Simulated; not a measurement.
# Band structure of CuTe

A single layer of CuTe with a square cell, 3.6 Å from its lowest to its highest nuclei, with a = 3.780 Å in the plane. These bands were calculated with the PBE functional (a plane-wave cutoff of 420 eV and 7 × 7 × 1 k-points). Zero is the Fermi level.

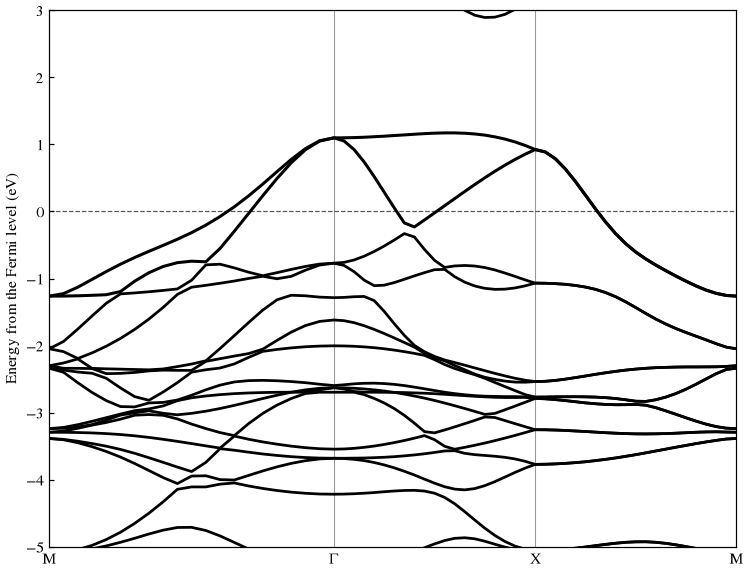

There is no gap: two bands pass through the Fermi level on the path. The lowest of them runs from −1.26 eV at M to 1.10 eV at Γ. Another, higher up, runs from −1.26 eV at M to 1.17 eV between X and Γ (about 45 % of the way from X). Spin–orbit coupling is left out.

Measured cost: 4.7 s on 4 threads of Intel Xeon 6975P-C (Granite Rapids), shared host (SCF and bands, PBE, CuTe, 4 atoms, k-mesh 7×7×1, cutoff 420 eV).
